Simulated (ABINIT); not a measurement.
**Quasiparticle gap of WO3 (Pm-3m) in ABINIT**

How does a plane-wave GW calculation on WO3 (Pm-3m) run from the first input to the gap?

Program: ABINIT 10.8.3. Level of theory: LDA and many-body steps on it, plane waves. Results are calculated unless marked as measured.

## 1. Set-up

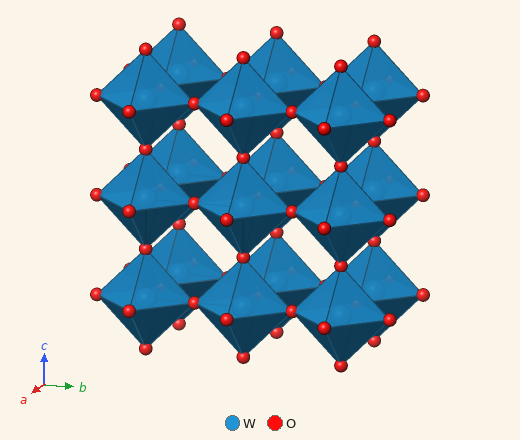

The cell as given, slightly off an axis (tungsten blue, oxygen red). 1×2×2 cells are drawn. Some periodic images of atoms are drawn too.

The cell and positions are those that the Materials Project relaxed with its own functionals (PBE, PBE+U or r2SCAN), kept fixed. Spin-orbit coupling is left out unless a step names it.

## 2. Ground state

This step: ABINIT 10.8.3; DFT, LDA, plane waves, norm-conserving pseudopotentials.

The ground-state density comes first.

run.abi reads:

```
acell 3*1.0 Angstrom
rprim 
  3.806204750000 0.000000000000 0.000000000000
  0.000000000000 3.806204750000 0.000000000000
  0.000000000000 0.000000000000 3.806204750000
ntypat 2
znucl 74 8
natom 4
typat 1 2 2 2
xred 
  0.000000000000 0.000000000000 0.000000000000
  0.000000000000 0.000000000000 0.500000000000
  0.000000000000 0.500000000000 0.000000000000
  0.500000000000 0.000000000000 0.000000000000
pp_dirpath "pseudos"
pseudos "W.upf, O.upf"
ecut 36
ngkpt 6 6 6
nshiftk 1
shiftk 0 0 0
kptopt 1
chksymbreak 0
nband 22
occopt 1
tolvrs 1e-10
nstep 60
prtwf 0
indata_prefix "in"
outdata_prefix "out"
tmpdata_prefix "tmp"
```

Command:

```
$ OMP_NUM_THREADS=1 mpirun -n 4 abinit run.abi > log
```

Numbers of over 12 decimals in the logs are rounded to 6 here.

Output:

```text
.Version 10.8.3 of ABINIT. v10.8.2 released Aug 2026.

 Symmetries : space group Pm -3 m (#221); Bravais cP (primitive cubic)
================================================================================
 Values of the parameters that define the memory need of the present run
     intxc =       0    ionmov =       0      iscf =       7    lmnmax =       8
     lnmax =       8     mgfft =      40  mpssoang =       4    mqgrid =    3001
     natom =       4  nloc_mem =       1    nspden =       1   nspinor =       1
    nsppol =       1      nsym =      48    n1xccc =    2501    ntypat =       2
    occopt =       1   xclevel =       1
-    mband =          22        mffmem =           1         mkmem =           5
       mpw =        3872          nfft =       64000          nkpt =          20
================================================================================
  Rough estimation (10% accuracy) of disk space for files :
================================================================================

--------------------------------------------------------------------------------
------------- Echo of variables that govern the present computation ------------
--------------------------------------------------------------------------------
 -outvars: echo values of preprocessed input variables --------
            acell      1.8897261259E+00  1.8897261259E+00  1.8897261259E+00 Bohr

      chksymbreak           0
             ecut      3.60000000E+01 Hartree
-          fftalg         312

              ixc       -1012
              kpt      0.00000000E+00  0.00000000E+00  0.00000000E+00
                       1.66666667E-01  0.00000000E+00  0.00000000E+00
                       3.33333333E-01  0.00000000E+00  0.00000000E+00
                       5.00000000E-01  0.00000000E+00  0.00000000E+00
                       1.66666667E-01  1.66666667E-01  0.00000000E+00
                       3.33333333E-01  1.66666667E-01  0.00000000E+00
                       5.00000000E-01  1.66666667E-01  0.00000000E+00
                       3.33333333E-01  3.33333333E-01  0.00000000E+00
                       5.00000000E-01  3.33333333E-01  0.00000000E+00
   [... 9 further rows ...]
                       5.00000000E-01  5.00000000E-01  3.33333333E-01
                       5.00000000E-01  5.00000000E-01  5.00000000E-01
         kptrlatt        6    0    0      0    6    0      0    0    6
          kptrlen      4.31561073E+01
P           mkmem           5
            natom           4
            nband          22
            ngfft          40      40      40
             nkpt          20
            nstep          60
             nsym          48
           ntypat           2
              occ      2.000000  2.000000  2.000000  2.000000  2.000000  2.000000
                       2.000000  2.000000  2.000000  2.000000  2.000000  2.000000
                       2.000000  2.000000  2.000000  2.000000  0.000000  0.000000
                       0.000000  0.000000  0.000000  0.000000
            prtwf           0
            rprim      3.8062047500E+00  0.0000000000E+00  0.0000000000E+00
[...]
spgroup         221

           tolvrs      1.00000000E-10

             xred      0.0000000000E+00  0.0000000000E+00  0.0000000000E+00
[...]
znucl       74.00000    8.00000

================================================================================

 chkinp: Checking input parameters for consistency.

================================================================================
== DATASET  1 ==================================================================
-   mpi_nproc: 4, omp_nthreads: 1 (-1 if OMP is not activated)

--- !DatasetInfo
iteration_state: {dtset: 1, }
dimensions: {natom: 4, nkpt: 20, mband: 22, nsppol: 1, nspinor: 1, nspden: 1, mpw: 3872, }
cutoff_energies: {ecut:  36.0, pawecutdg:  -1.0, }
electrons: {nelect:   3.20000000E+01, charge:   0.00000000E+00, occopt:   1.00000000E+00, tsmear:   1.00000000E-02, }

 Real(R)+Recip(G) space primitive vectors, cartesian coordinates (Bohr,Bohr^-1):
 R(1)=  7.1926846  0.0000000  0.0000000  G(1)=  0.1390301  0.0000000  0.0000000
 R(2)=  0.0000000  7.1926846  0.0000000  G(2)=  0.0000000  0.1390301  0.0000000
 R(3)=  0.0000000  0.0000000  7.1926846  G(3)=  0.0000000  0.0000000  0.1390301
 Unit cell volume ucvol=  3.7211146E+02 bohr^3
 Angles (23,13,12)=  9.00000000E+01  9.00000000E+01  9.00000000E+01 degrees

 getcut: wavevector=  0.0000  0.0000  0.0000  ngfft=  40  40  40
         ecut(hartree)=     36.000   => boxcut(ratio)=   2.05898

--- Pseudopotential description ------------------------------------------------
- W Generated using ONCVPSP code by D. R. Hamann
- 74.00000  14.00000  180309                  znucl, zion, pspdat
12 -1012 3 -1 1380                            pspcod,pspxc,lmax,lloc,mmax
     nproj     2     2     2     2
  pspatm : epsatm=   11.27607432
         --- l  ekb(1:nproj) -->
[...]
pspatm: atomic psp has been read  and splines computed

- O Generated using ONCVPSP code by D. R. Hamann
-  8.00000   6.00000  201201                  znucl, zion, pspdat
12 -1012 2 -1 926                             pspcod,pspxc,lmax,lloc,mmax
     nproj     2     2     1     0
  pspatm : epsatm=    6.27558587
[...]
ETOT  1  -124.93490588266    -1.249E+02 2.527E-01 1.438E+03
 ETOT  2  -123.23268081112     1.702E+00 9.850E-02 6.204E+03
 ETOT  3  -125.50482118032    -2.272E+00 2.964E-02 8.231E+01
 ETOT  4  -125.51650341114    -1.168E-02 1.932E-02 3.979E+01
 ETOT  5  -125.52348219160    -6.979E-03 1.538E-02 7.705E+00
 ETOT  6  -125.52591323295    -2.431E-03 1.351E-02 6.079E-02
 ETOT  7  -125.52593251018    -1.928E-05 6.008E-03 4.718E-03
 ETOT  8  -125.52593326201    -7.518E-07 3.724E-03 3.439E-04
 ETOT  9  -125.52593329774    -3.573E-08 1.684E-03 5.285E-05
 ETOT 10  -125.52593331592    -1.818E-08 7.813E-04 4.089E-07
 ETOT 11  -125.52593331600    -7.877E-11 3.293E-04 3.473E-09
 ETOT 12  -125.52593331600    -7.105E-14 1.606E-04 4.256E-11

 At SCF step   12       vres2   =  4.26E-11 < tolvrs=  1.00E-10 =>converged.

 Cartesian components of stress tensor (hartree/bohr^3)
  sigma(1 1)=  2.84296658E-04  sigma(3 2)=  0.00000000E+00
  sigma(2 2)=  2.84296658E-04  sigma(3 1)=  0.00000000E+00
  sigma(3 3)=  2.84296658E-04  sigma(2 1)=  0.00000000E+00

--- !ResultsGS
iteration_state: {dtset: 1, }
comment   : Summary of ground state results
lattice_vectors:
- [  7.1926846,   0.0000000,   0.0000000, ]
- [  0.0000000,   7.1926846,   0.0000000, ]
- [  0.0000000,   0.0000000,   7.1926846, ]
lattice_lengths: [   7.19268,    7.19268,    7.19268, ]
lattice_angles: [ 90.000,  90.000,  90.000, ] # degrees, (23, 13, 12)
lattice_volume:   3.7211146E+02
convergence: {deltae: -7.105E-14, res2:  4.256E-11, residm:  1.606E-04, diffor: null, }
etotal    :  -1.25525933E+02
entropy   :   0.00000000E+00
fermie    :   1.27486584E-01
cartesian_stress_tensor: # hartree/bohr^3
- [  2.84296658E-04,   0.00000000E+00,   0.00000000E+00, ]
- [  0.00000000E+00,   2.84296658E-04,   0.00000000E+00, ]
- [  0.00000000E+00,   0.00000000E+00,   2.84296658E-04, ]
pressure_GPa:  -8.3643E+00
xred      :
- [  0.0000E+00,   0.0000E+00,   0.0000E+00,  W]
- [  0.0000E+00,   0.0000E+00,   5.0000E-01,  O]
- [  0.0000E+00,   5.0000E-01,   0.0000E+00,  O]
- [  5.0000E-01,   0.0000E+00,   0.0000E+00,  O]
cartesian_forces: # hartree/bohr
- [ -0.00000000E+00,  -0.00000000E+00,  -0.00000000E+00, ]
- [ -0.00000000E+00,  -0.00000000E+00,  -0.00000000E+00, ]
- [ -0.00000000E+00,  -0.00000000E+00,  -0.00000000E+00, ]
- [ -0.00000000E+00,  -0.00000000E+00,  -0.00000000E+00, ]
force_length_stats: {min:   0.00000000E+00, max:   0.00000000E+00, mean:   0.00000000E+00, }

 Integrated electronic density in atomic spheres:
 ------------------------------------------------
 Atom  Sphere_radius  Integrated_density
[...]
4        2.00000          6.32275012
================================================================================

 ----iterations are completed or convergence reached----

 Mean square residual over all n,k,spin=   82.463E-08; max=  16.062E-05
 reduced coordinates (array xred) for    4 atoms
       0.000000000000      0.000000000000      0.000000000000
       0.000000000000      0.000000000000      0.500000000000
       0.000000000000      0.500000000000      0.000000000000
       0.500000000000      0.000000000000      0.000000000000
 rms dE/dt=  0.0000E+00; max dE/dt=  0.0000E+00; dE/dt below (all hartree)
    1       0.000000000000      0.000000000000      0.000000000000
    2       0.000000000000      0.000000000000      0.000000000000
    3       0.000000000000      0.000000000000      0.000000000000
    4       0.000000000000      0.000000000000      0.000000000000

 cartesian coordinates (angstrom) at end:
    1      0.000000     0.000000     0.000000
    2      0.000000     0.000000     1.903102
    3      0.000000     1.903102     0.000000
    4      1.903102     0.000000     0.000000

 cartesian forces (hartree/bohr) at end:
    1     -0.000000    -0.000000    -0.000000
    2     -0.000000    -0.000000    -0.000000
    3     -0.000000    -0.000000    -0.000000
    4     -0.000000    -0.000000    -0.000000
 frms,max,avg= 0.0000000E+00 0.0000000E+00   0.000E+00  0.000E+00  0.000E+00 h/b

 cartesian forces (eV/Angstrom) at end:
    1     -0.000000    -0.000000    -0.000000
    2     -0.000000    -0.000000    -0.000000
    3     -0.000000    -0.000000    -0.000000
    4     -0.000000    -0.000000    -0.000000
 frms,max,avg= 0.0000000E+00 0.0000000E+00   0.000E+00  0.000E+00  0.000E+00 e/A
 length scales=  1.889726125908  1.889726125908  1.889726125908 bohr
              =  1.000000000000  1.000000000000  1.000000000000 angstroms
 prteigrs : about to open file out_EIG
 Fermi (or HOMO) energy (hartree) =   0.12749   Average Vxc (hartree)=  -0.38549
 Eigenvalues (hartree) for nkpt=  20  k points:
 kpt#   1, nband= 22, wtk=  0.00463, kpt=  0.0000  0.0000  0.0000 (reduced coord)
  -2.62099   -1.30486   -1.30486   -1.30486   -0.53834   -0.50744   -0.50744    0.01231
   0.01231    0.01231    0.08420    0.08420    0.08420    0.08837    0.08837    0.08837
   0.14724    0.14724    0.14724    0.33490    0.33490    0.36615
 prteigrs : prtvol=0 or 1, do not print more k-points.

--- !EnergyTerms
iteration_state     : {dtset: 1, }
comment             : Components of total free energy in Hartree
kinetic             :  5.31384104913144E+01
hartree             :  3.66852544276442E+01
xc                  : -2.86712977226158E+01
Ewald energy        : -7.20671786801672E+01
psp_core            :  2.58871529363210E+00
local_psp           : -1.21940556100706E+02
non_local_psp       :  4.74071897489853E+00
total_energy        : -1.25525933316000E+02
total_energy_eV     : -3.41573465534893E+03
band_energy         : -1.58764782768342E+01

 Cartesian components of stress tensor (hartree/bohr^3)
  sigma(1 1)=  2.84296658E-04  sigma(3 2)=  0.00000000E+00
  sigma(2 2)=  2.84296658E-04  sigma(3 1)=  0.00000000E+00
  sigma(3 3)=  2.84296658E-04  sigma(2 1)=  0.00000000E+00

-Cartesian components of stress tensor (GPa)         [Pressure= -8.3643E+00 GPa]
- sigma(1 1)=  8.36429646E+00  sigma(3 2)=  0.00000000E+00
- sigma(2 2)=  8.36429646E+00  sigma(3 1)=  0.00000000E+00
- sigma(3 3)=  8.36429646E+00  sigma(2 1)=  0.00000000E+00

== END DATASET(S) ==============================================================
================================================================================

 -outvars: echo values of variables after computation  --------
           etotal     -1.2552593332E+02
            nband          22
             nkpt          20
          spgroup         221
 [... the other variables as echoed above ...]

 Calculation completed.
```

The job ended after 20 s (4 MPI ranks of Arm Neoverse V1, shared host; peak memory 0.3 GiB).

This step gave:

* total energy: -3415.7347 eV
* gap: 0.5374 eV
* k of the valence top: 0.5, 0.5, 0.5
* k of the conduction bottom: 0, 0, 0
* least direct gap: 1.602 eV
* pressure: -8.364 GPa

The gap is indirect, with the least direct gap 1.06 eV higher.

The cutoff was set for levels, not for stress, so the pressure can be off by some GPa.

[end of part 1 of 3]

[Paths, hosts, dates, memory and timing lines, banners, echoed tables and standing remarks are left out of the program output.]

[Logs are printed without paths, hosts, clocks, repeated set-up lines and the standing remarks that a program may print on its own settings, such as how far it seeks lower states.]

[Runs of the session that timed out or met a known fault of the program may be left out.]

[Hosts, paths, dates, database ids (printed as entryN), source tags and the programs' standing remarks are cut or masked in the printed files.]

[G0W0 gaps are taken among the corrected bands and points alone; a level outside them can change the order at an edge.]

[Where the unnamed code stands beside ABINIT at settings called matched, ABINIT's density can come from a denser mesh and the files from another edition; pairs whose starting gaps differed by over 0.03 eV were left out, so agreement reads better than it is.]
